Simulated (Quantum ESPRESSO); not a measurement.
# SrO (Fm-3m): converging a phonon run, part 7 of 7

Which settings are enough for the phonons of SrO (Fm-3m)?

Quantum ESPRESSO 7.5; DFT LDA, scalar-relativistic, plane waves, GBRV ultrasoft pseudopotentials.

So far. Step 39 (The series together: ecutrho/ecutwfc): The modes lie up to 0.3 cm⁻¹ from the reference run of the series, and 0.08 cm⁻¹ in the run next to it. Step 50 (The series together: conv_thr): The modes lie up to 263.0 cm⁻¹ from the reference run of the series, and 0.40 cm⁻¹ in the run next to it. The relaxed cell has a = 5.066 Å (conventional setting).

The database entry behind the starting cell differs from later determinations by our own check (about 0.5 % short), so it need not match the best structure at ambient conditions.

**55. Response at one wavevector, tr2_ph 1e-16**

It starts from a fresh copy of the ground state of step 48.

ph.in reads:

```
phonons
&inputph
   prefix = 'x'
   outdir = './tmp'
   fildyn = 's.dyn'
   tr2_ph = 1.0d-16
/
-1.000000000428 0.000000000000 0.000000000000
```

The run is started by

```bash
> OMP_NUM_THREADS=1 mpirun -n 4 ph.x -nk 4 -in ph.in > ph.out
```

The program printed:

```text
[banners, grids, parts of the stress and lines that vanish by symmetry left out]
[banner, memory and clock lines left out]
Program PHONON v.7.5

[...]
Exchange-correlation= PZ
                           (   1   1   0   0   0   0   0)
[...]
kinetic-energy cutoff     =      45.0000  Ry
     charge density cutoff     =     270.0000  Ry
     Exchange-correlation= PZ
                           (   1   1   0   0   0   0   0)
[...]
48 Sym. Ops., with inversion, found
[...]
number of k points=   118
[...]
End of band structure calculation
[...]
highest occupied, lowest unoccupied level (ev):     8.1424   11.2713
[...]
kinetic-energy cut-off    =      45.0000  Ry
     charge density cut-off    =     270.0000  Ry
     convergence threshold     =      1.0E-16
[...]
Exchange-correlation= PZ
                           (   1   1   0   0   0   0   0)
[...]
End of self-consistent calculation
     Convergence has been achieved
     Representation #   2 mode #   2
[...]
End of self-consistent calculation
     Convergence has been achieved
     Representation #   3 modes #   3   4
[...]
End of self-consistent calculation
     Convergence has been achieved
     Representation #   4 modes #   5   6
[...]
End of self-consistent calculation
     Convergence has been achieved
[...]
q = (   -1.000000000   0.000000000   0.000000000 )
[...]
freq (    1) =       3.777904 [THz] =     126.017307 [cm-1]
     freq (    2) =       3.777904 [THz] =     126.017307 [cm-1]
     freq (    3) =       5.941079 [THz] =     198.173071 [cm-1]
     freq (    4) =       7.324083 [THz] =     244.305124 [cm-1]
     freq (    5) =       7.324083 [THz] =     244.305124 [cm-1]
     freq (    6) =       9.351570 [THz] =     311.934789 [cm-1]
[...]
Mode symmetry, D_4h(4/mmm) point group:
     freq (   1-   2) =        126.0  [cm-1]   --> E_u  X_5' M_5'
     freq (   3-   3) =        198.2  [cm-1]   --> A_2u X_4' M_4'
     freq (   4-   5) =        244.3  [cm-1]   --> E_u  X_5' M_5'
     freq (   6-   6) =        311.9  [cm-1]   --> A_2u X_4' M_4'
```

It took 39 s on 4 MPI ranks of Arm Neoverse V2, shared host; 2.6 min of CPU time.

The highest mode lies at 311.9 cm⁻¹, +0.1 from the run before, and the lowest at 126.0 cm⁻¹; 30 response iterations.

**56. Response at one wavevector, tr2_ph 1e-18**

It starts from a fresh copy of the ground state of step 48.

ph.in: that of step 55 with these lines changed.

```diff
@@ -5,3 +5,3 @@
    fildyn = 's.dyn'
-   tr2_ph = 1.0d-16
+   tr2_ph = 1.0d-18
 /
```

The program printed:

```text
[banners, grids, parts of the stress and lines that vanish by symmetry left out]
[banner, memory and clock lines left out]
Program PHONON v.7.5

[...]
Exchange-correlation= PZ
                           (   1   1   0   0   0   0   0)
[...]
kinetic-energy cutoff     =      45.0000  Ry
     charge density cutoff     =     270.0000  Ry
     Exchange-correlation= PZ
                           (   1   1   0   0   0   0   0)
[...]
48 Sym. Ops., with inversion, found
[...]
number of k points=   118
[...]
End of band structure calculation
[...]
highest occupied, lowest unoccupied level (ev):     8.1424   11.2713
[...]
kinetic-energy cut-off    =      45.0000  Ry
     charge density cut-off    =     270.0000  Ry
     convergence threshold     =      1.0E-18
[...]
Exchange-correlation= PZ
                           (   1   1   0   0   0   0   0)
[...]
End of self-consistent calculation
     Convergence has been achieved
     Representation #   2 mode #   2
[...]
End of self-consistent calculation
     Convergence has been achieved
     Representation #   3 modes #   3   4
[...]
End of self-consistent calculation
     Convergence has been achieved
     Representation #   4 modes #   5   6
[...]
End of self-consistent calculation
     Convergence has been achieved
[...]
q = (   -1.000000000   0.000000000   0.000000000 )
[...]
freq (    1) =       3.777489 [THz] =     126.003465 [cm-1]
     freq (    2) =       3.777489 [THz] =     126.003465 [cm-1]
     freq (    3) =       5.941103 [THz] =     198.173861 [cm-1]
     freq (    4) =       7.323754 [THz] =     244.294136 [cm-1]
     freq (    5) =       7.323754 [THz] =     244.294136 [cm-1]
     freq (    6) =       9.351569 [THz] =     311.934774 [cm-1]
[...]
Mode symmetry, D_4h(4/mmm) point group:
     freq (   1-   2) =        126.0  [cm-1]   --> E_u  X_5' M_5'
     freq (   3-   3) =        198.2  [cm-1]   --> A_2u X_4' M_4'
     freq (   4-   5) =        244.3  [cm-1]   --> E_u  X_5' M_5'
     freq (   6-   6) =        311.9  [cm-1]   --> A_2u X_4' M_4'
```

It took 42 s on 4 MPI ranks.

The highest mode lies at 311.9 cm⁻¹, +0.0 from the run before, and the lowest at 126.0 cm⁻¹; 33 response iterations.

**57. Response at one wavevector, tr2_ph 1e-20**

It starts from a fresh copy of the ground state of step 48.

ph.in: that of step 56 with these lines changed.

```diff
@@ -5,3 +5,3 @@
    fildyn = 's.dyn'
-   tr2_ph = 1.0d-18
+   tr2_ph = 1.0d-20
 /
```

The program printed:

```text
[banners, grids, parts of the stress and lines that vanish by symmetry left out]
[banner, memory and clock lines left out]
Program PHONON v.7.5

[...]
Exchange-correlation= PZ
                           (   1   1   0   0   0   0   0)
[...]
kinetic-energy cutoff     =      45.0000  Ry
     charge density cutoff     =     270.0000  Ry
     Exchange-correlation= PZ
                           (   1   1   0   0   0   0   0)
[...]
48 Sym. Ops., with inversion, found
[...]
number of k points=   118
[...]
End of band structure calculation
[...]
highest occupied, lowest unoccupied level (ev):     8.1424   11.2713
[...]
kinetic-energy cut-off    =      45.0000  Ry
     charge density cut-off    =     270.0000  Ry
     convergence threshold     =      1.0E-20
[...]
Exchange-correlation= PZ
                           (   1   1   0   0   0   0   0)
[...]
End of self-consistent calculation
     Convergence has been achieved
     Representation #   2 mode #   2
[...]
End of self-consistent calculation
     Convergence has been achieved
     Representation #   3 modes #   3   4
[...]
End of self-consistent calculation
     Convergence has been achieved
     Representation #   4 modes #   5   6
[...]
End of self-consistent calculation
     Convergence has been achieved
[...]
q = (   -1.000000000   0.000000000   0.000000000 )
[...]
freq (    1) =       3.777510 [THz] =     126.004158 [cm-1]
     freq (    2) =       3.777510 [THz] =     126.004158 [cm-1]
     freq (    3) =       5.941091 [THz] =     198.173478 [cm-1]
     freq (    4) =       7.323750 [THz] =     244.293988 [cm-1]
     freq (    5) =       7.323750 [THz] =     244.293988 [cm-1]
     freq (    6) =       9.351588 [THz] =     311.935396 [cm-1]
[...]
Mode symmetry, D_4h(4/mmm) point group:
     freq (   1-   2) =        126.0  [cm-1]   --> E_u  X_5' M_5'
     freq (   3-   3) =        198.2  [cm-1]   --> A_2u X_4' M_4'
     freq (   4-   5) =        244.3  [cm-1]   --> E_u  X_5' M_5'
     freq (   6-   6) =        311.9  [cm-1]   --> A_2u X_4' M_4'
```

The job ended after 47 s (4 MPI ranks).

The highest mode lies at 311.9 cm⁻¹, +0.0 from the run before, and the lowest at 126.0 cm⁻¹; 38 response iterations.

**58. The series together: tr2_ph**

No sum rule. Series, by row:

| tr2_ph | mode 1 (cm⁻¹) | mode 2 (cm⁻¹) | mode 3 (cm⁻¹) | mode 4 (cm⁻¹) | mode 5 (cm⁻¹) | mode 6 (cm⁻¹) | pressure (GPa) | CPU time (s) |
| --- | --- | --- | --- | --- | --- | --- | --- | --- |
| 1.00e-8 | -368.6 | -368.6 | -282 | 110.6 | 110.6 | 347 | 0.02 | 88.4 |
| 1.00e-10 | 104.7 | 104.7 | 201.1 | 253 | 253 | 310.3 | 0.02 | 110.5 |
| 1.00e-12 | 126.7 | 126.7 | 198.3 | 243.6 | 243.6 | 310.6 | 0.02 | 125.9 |
| 1.00e-14 | 126 | 126 | 198.2 | 244.3 | 244.3 | 311.8 | 0.02 | 145 |
| 1.00e-16 | 126 | 126 | 198.2 | 244.3 | 244.3 | 311.9 | 0.02 | 172 |
| 1.00e-18 | 126 | 126 | 198.2 | 244.3 | 244.3 | 311.9 | 0.02 | 184.3 |
| 1.00e-20 | 126 | 126 | 198.2 | 244.3 | 244.3 | 311.9 | 0.02 | 205 |

Shifts of the modes along the series. The frequency less that of the tightest run by log10 tr2_ph:

| log10 tr2_ph | mode 1 (cm⁻¹) | mode 3 (cm⁻¹) | mode 4 (cm⁻¹) | mode 6 (cm⁻¹) |
| --- | --- | --- | --- | --- |
| -20.00 | 0 | 0 | 0 | 0 |
| -18.00 | 0 | 0 | 0 | -0.01 |
| -16.00 | 0.02 | 0 | 0.02 | -0.01 |
| -14.00 | -0.01 | -0.02 | -0.02 | -0.1 |
| -12.00 | 0.74 | 0.13 | -0.72 | -1.39 |
| -10.00 | -21.3 | 2.91 | 8.74 | -1.61 |
| -8.00 | -495 | -480 | -134 | 35.0 |

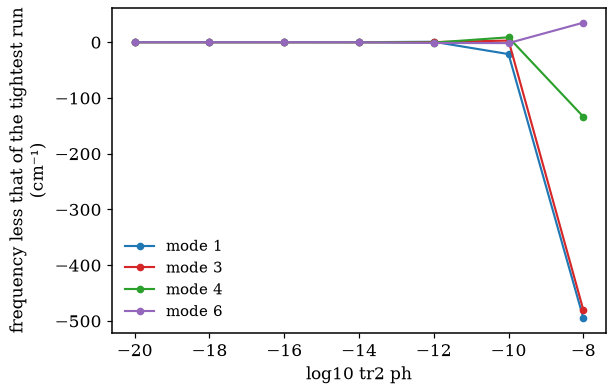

Frequency less that of the tightest run against log10 tr2_ph.

The modes lie up to 494.6 cm⁻¹ from the reference run of the series, and 0.01 cm⁻¹ in the run next to it.

**59. Self-consistent run for the response, cheapest settings within 5 cm⁻¹**

scf.in reads:

```
&control
   calculation = 'scf'
   prefix = 'x'
   outdir = './tmp'
   pseudo_dir = './pseudo'
   tprnfor = .true.
   tstress = .true.
/
&system
   ibrav = 2
   celldm(1) = 9.57258288
   nat = 2
   ntyp = 2
   ecutwfc = 29.0
   occupations = 'fixed'
   nbnd = 10
/
&electrons
   conv_thr = 1.0d-08
   mixing_beta = 0.7
   electron_maxstep = 100
/
ATOMIC_SPECIES
 Sr     87.6200  Sr.upf
 O      15.9990  O.upf
ATOMIC_POSITIONS crystal
 Sr     0.500000000   0.500000000   0.500000000
 O      0.000000000   0.000000000   0.000000000
K_POINTS automatic
 4 4 4 0 0 0
```

The run is started by

```bash
> OMP_NUM_THREADS=1 mpirun -n 4 pw.x -nk 4 -in scf.in > scf.out
```

The program printed:

```text
[banners, grids, parts of the stress and lines that vanish by symmetry left out]
[banner, memory and clock lines left out]
Program PWSCF v.7.5

[...]
kinetic-energy cutoff     =      29.0000  Ry
     charge density cutoff     =     116.0000  Ry
     scf convergence threshold =      1.0E-08
[...]
Exchange-correlation= SLA  PZ   NOGX NOGC
                           (   1   1   0   0   0   0   0)
[...]
48 Sym. Ops., with inversion, found
[...]
number of k points=     8
[...]
End of self-consistent calculation
[...]
highest occupied, lowest unoccupied level (ev):     8.1575   11.2732
!    total energy              =    -102.76134935 Ry
[...]
convergence has been achieved in  19 iterations
[...]
atom    1 type  1   force =     0.00000000    0.00000000    0.00000000
     atom    2 type  2   force =     0.00000000    0.00000000    0.00000000
     Total force =     0.000000     Total SCF correction =     0.000000
[...]
total   stress  (Ry/bohr**3)                   (kbar)     P=      -62.29
[...]
XML data file, charge density, pseudopotentials, collected wavefunctions
```

It took 1.3 s on 4 MPI ranks; 5 s of CPU time.

**60. Response at one wavevector, cheapest settings within 5 cm⁻¹**

Errors of single settings can add up, so the cheapest choices are run together.

It starts from a fresh copy of the ground state of step 59.

ph.in: that of step 57 with these lines changed.

```diff
@@ -5,3 +5,3 @@
    fildyn = 's.dyn'
-   tr2_ph = 1.0d-20
+   tr2_ph = 1.0d-12
 /
```

The run is started by

```bash
> OMP_NUM_THREADS=1 mpirun -n 4 ph.x -nk 4 -in ph.in > ph.out
```

The program printed:

```text
[banners, grids, parts of the stress and lines that vanish by symmetry left out]
[banner, memory and clock lines left out]
Program PHONON v.7.5

[...]
Exchange-correlation= PZ
                           (   1   1   0   0   0   0   0)
[...]
kinetic-energy cutoff     =      29.0000  Ry
     charge density cutoff     =     116.0000  Ry
     Exchange-correlation= PZ
                           (   1   1   0   0   0   0   0)
[...]
48 Sym. Ops., with inversion, found
[...]
number of k points=    26
[...]
End of band structure calculation
[...]
highest occupied, lowest unoccupied level (ev):     8.1573   11.2732
[...]
kinetic-energy cut-off    =      29.0000  Ry
     charge density cut-off    =     116.0000  Ry
     convergence threshold     =      1.0E-12
[...]
Exchange-correlation= PZ
                           (   1   1   0   0   0   0   0)
[...]
End of self-consistent calculation
     Convergence has been achieved
     Representation #   2 mode #   2
[...]
End of self-consistent calculation
     Convergence has been achieved
     Representation #   3 modes #   3   4
[...]
End of self-consistent calculation
     Convergence has been achieved
     Representation #   4 modes #   5   6
[...]
End of self-consistent calculation
     Convergence has been achieved
[...]
q = (   -1.000000000   0.000000000   0.000000000 )
[...]
freq (    1) =       3.742660 [THz] =     124.841697 [cm-1]
     freq (    2) =       3.742660 [THz] =     124.841697 [cm-1]
     freq (    3) =       5.909379 [THz] =     197.115671 [cm-1]
     freq (    4) =       7.045205 [THz] =     235.002760 [cm-1]
     freq (    5) =       7.045205 [THz] =     235.002760 [cm-1]
     freq (    6) =       9.175408 [THz] =     306.058674 [cm-1]
[...]
Mode symmetry, D_4h(4/mmm) point group:
     freq (   1-   2) =        124.8  [cm-1]   --> E_u  X_5' M_5'
     freq (   3-   3) =        197.1  [cm-1]   --> A_2u X_4' M_4'
     freq (   4-   5) =        235.0  [cm-1]   --> E_u  X_5' M_5'
     freq (   6-   6) =        306.1  [cm-1]   --> A_2u X_4' M_4'
```

Wall time 4.9 s (4 MPI ranks).

The highest mode lies at 306.1 cm⁻¹, and the lowest at 124.8 cm⁻¹.

**61. Ground state, cheapest settings within 1 cm⁻¹**

scf.in: that of step 59 with these lines changed.

```diff
@@ -13,3 +13,3 @@
    ntyp = 2
-   ecutwfc = 29.0
+   ecutwfc = 36.0
    occupations = 'fixed'
@@ -18,3 +18,3 @@
 &electrons
-   conv_thr = 1.0d-08
+   conv_thr = 1.0d-10
    mixing_beta = 0.7
@@ -29,2 +29,2 @@
 K_POINTS automatic
- 4 4 4 0 0 0
+ 6 6 6 0 0 0
```

The run is started by

```bash
> OMP_NUM_THREADS=1 mpirun -n 4 pw.x -nk 4 -in scf.in > scf.out
```

The program printed:

```text
[banners, grids, parts of the stress and lines that vanish by symmetry left out]
[banner, memory and clock lines left out]
Program PWSCF v.7.5

[...]
kinetic-energy cutoff     =      36.0000  Ry
     charge density cutoff     =     144.0000  Ry
     scf convergence threshold =      1.0E-10
[...]
Exchange-correlation= SLA  PZ   NOGX NOGC
                           (   1   1   0   0   0   0   0)
[...]
48 Sym. Ops., with inversion, found
[...]
number of k points=    16
[...]
End of self-consistent calculation
[...]
highest occupied, lowest unoccupied level (ev):     8.1429   11.2717
!    total energy              =    -102.77441807 Ry
[...]
convergence has been achieved in  14 iterations
[...]
atom    1 type  1   force =     0.00000000    0.00000000    0.00000000
     atom    2 type  2   force =     0.00000000    0.00000000   -0.00000000
     Total force =     0.000000     Total SCF correction =     0.000000
[...]
total   stress  (Ry/bohr**3)                   (kbar)     P=       -4.48
[...]
XML data file, charge density, pseudopotentials, collected wavefunctions
```

It took 1.6 s on 4 MPI ranks.

**62. Response at one wavevector, cheapest settings within 1 cm⁻¹**

It starts from a fresh copy of the ground state of step 61.

ph.in: that of step 60 with these lines changed.

```diff
@@ -5,3 +5,3 @@
    fildyn = 's.dyn'
-   tr2_ph = 1.0d-12
+   tr2_ph = 1.0d-14
 /
```

The run is started by

```bash
> OMP_NUM_THREADS=1 mpirun -n 4 ph.x -nk 4 -in ph.in > ph.out
```

The program printed:

```text
[banners, grids, parts of the stress and lines that vanish by symmetry left out]
[banner, memory and clock lines left out]
Program PHONON v.7.5

[...]
Exchange-correlation= PZ
                           (   1   1   0   0   0   0   0)
[...]
kinetic-energy cutoff     =      36.0000  Ry
     charge density cutoff     =     144.0000  Ry
     Exchange-correlation= PZ
                           (   1   1   0   0   0   0   0)
[...]
48 Sym. Ops., with inversion, found
[...]
number of k points=    60
[...]
End of band structure calculation
[...]
highest occupied, lowest unoccupied level (ev):     8.1428   11.2717
[...]
kinetic-energy cut-off    =      36.0000  Ry
     charge density cut-off    =     144.0000  Ry
     convergence threshold     =      1.0E-14
[...]
Exchange-correlation= PZ
                           (   1   1   0   0   0   0   0)
[...]
End of self-consistent calculation
     Convergence has been achieved
     Representation #   2 mode #   2
[...]
End of self-consistent calculation
     Convergence has been achieved
     Representation #   3 modes #   3   4
[...]
End of self-consistent calculation
     Convergence has been achieved
     Representation #   4 modes #   5   6
[...]
End of self-consistent calculation
     Convergence has been achieved
[...]
q = (   -1.000000000   0.000000000   0.000000000 )
[...]
freq (    1) =       3.777064 [THz] =     125.989297 [cm-1]
     freq (    2) =       3.777064 [THz] =     125.989297 [cm-1]
     freq (    3) =       5.944016 [THz] =     198.271034 [cm-1]
     freq (    4) =       7.302513 [THz] =     243.585626 [cm-1]
     freq (    5) =       7.302513 [THz] =     243.585626 [cm-1]
     freq (    6) =       9.335658 [THz] =     311.404016 [cm-1]
[...]
Mode symmetry, D_4h(4/mmm) point group:
     freq (   1-   2) =        126.0  [cm-1]   --> E_u  X_5' M_5'
     freq (   3-   3) =        198.3  [cm-1]   --> A_2u X_4' M_4'
     freq (   4-   5) =        243.6  [cm-1]   --> E_u  X_5' M_5'
     freq (   6-   6) =        311.4  [cm-1]   --> A_2u X_4' M_4'
```

Elapsed: 9.9 s, on 4 MPI ranks.

The highest mode lies at 311.4 cm⁻¹, +5.3 from the run before, and the lowest at 126.0 cm⁻¹.

**63. The series together: the cheapest settings**

Each setting is the cheapest from which on its series stays within the tolerance of its dearest member. Cheapest settings:

| tolerance of each series (cm⁻¹) | ecutwfc (Ry) | ecutrho/ecutwfc | k mesh | tr2_ph | conv_thr (Ry) | largest miss against the base (cm⁻¹) | CPU time (s) | CPU time of the base (s) |
| --- | --- | --- | --- | --- | --- | --- | --- | --- |
| 5 | 29 | 4 | 4x4x4 | 1.00e-12 | 1.00e-8 | 9.29 | 24.3 | 184.3 |
| 1 | 36 | 4 | 6x6x6 | 1.00e-14 | 1.00e-10 | 0.7 | 45.3 | 184.3 |

**64. What came out**

```
space group after relaxation                             : Fm-3m
volume per atom                                          : 16.2 Å³
gap on the k-mesh                                        : 3.13 eV
shift between the two tightest values of ecutwfc         : 0.28 cm⁻¹
shift between the two tightest values of k divisions     : 0.010 cm⁻¹
shift between the two tightest values of ecutrho/ecutwfc : 0.080 cm⁻¹
shift between the two tightest values of conv_thr        : 0.40 cm⁻¹
shift between the two tightest values of tr2_ph          : 0.0100 cm⁻¹
cheapest settings within 5 cm⁻¹ each                     : 29 Ry, 4×4×4 k-points, tr2_ph 1e-12
```

**Reading.** The cheapest settings that hold 1 cm⁻¹ one at a time miss the base run by 0.7 cm⁻¹ when run together (acoustic modes at Γ apart), at 25 % of its CPU time. The cheapest settings that hold 5 cm⁻¹ one at a time miss the base run by 9.3 cm⁻¹ when run together (acoustic modes at Γ apart), at 13 % of its CPU time. The step to the tightest tr2_ph moves no mode (acoustic ones at Γ apart) by more than 0.05 cm⁻¹, and from tr2_ph 1e-14 on these modes hold within 1 cm⁻¹ of the tightest run. Over the series in tr2_ph the highest listed mode runs from 310.3 to 347.0 cm⁻¹. The step to the tightest conv_thr moves no mode (acoustic ones at Γ apart) by more than 0.40 cm⁻¹, and from conv_thr 1e-10 on these modes hold within 1 cm⁻¹ of the tightest run. Over the series in conv_thr the highest listed mode runs from 209.7 to 317.6 cm⁻¹. The step to the tightest ecutrho/ecutwfc moves no mode (acoustic ones at Γ apart) by more than 0.10 cm⁻¹, and from ecutrho/ecutwfc 4 on these modes hold within 1 cm⁻¹ of the tightest run. Over the series in ecutrho/ecutwfc the highest listed mode runs from 311.6 to 311.9 cm⁻¹. The step to the tightest k divisions moves no mode (acoustic ones at Γ apart) by more than 0.05 cm⁻¹, and from k divisions 6 on these modes hold within 1 cm⁻¹ of the tightest run. Over the series in k divisions the highest listed mode runs from 207.5 to 311.9 cm⁻¹ and the CPU time spans a factor of 14. The step to the tightest ecutwfc moves no mode (acoustic ones at Γ apart) by more than 0.30 cm⁻¹, and from ecutwfc 36 Ry on these modes hold within 1 cm⁻¹ of the tightest run. Over the series in ecutwfc the highest listed mode runs from 291.0 to 336.7 cm⁻¹ and the CPU time spans a factor of 6.5. Loose values of k divisions turn the lowest mode imaginary, an artefact that vanishes at the tightest setting. Loose values of conv_thr turn the lowest mode imaginary, an artefact that vanishes at the tightest setting. Loose values of tr2_ph turn the lowest mode imaginary, an artefact that vanishes at the tightest setting. These are harmonic frequencies at zero temperature: anharmonic shifts and linewidths and thermal expansion are left out.

[Host names and launcher messages were left out of these logs when they were recorded.]

[Logs are printed without paths, hosts, clocks, repeated set-up lines and the standing remarks that a program may print on its own settings, such as how far it seeks lower states.]

[Hosts, paths, dates, database ids (printed as entryN), source tags and the programs' standing remarks are cut or masked in the printed files.]
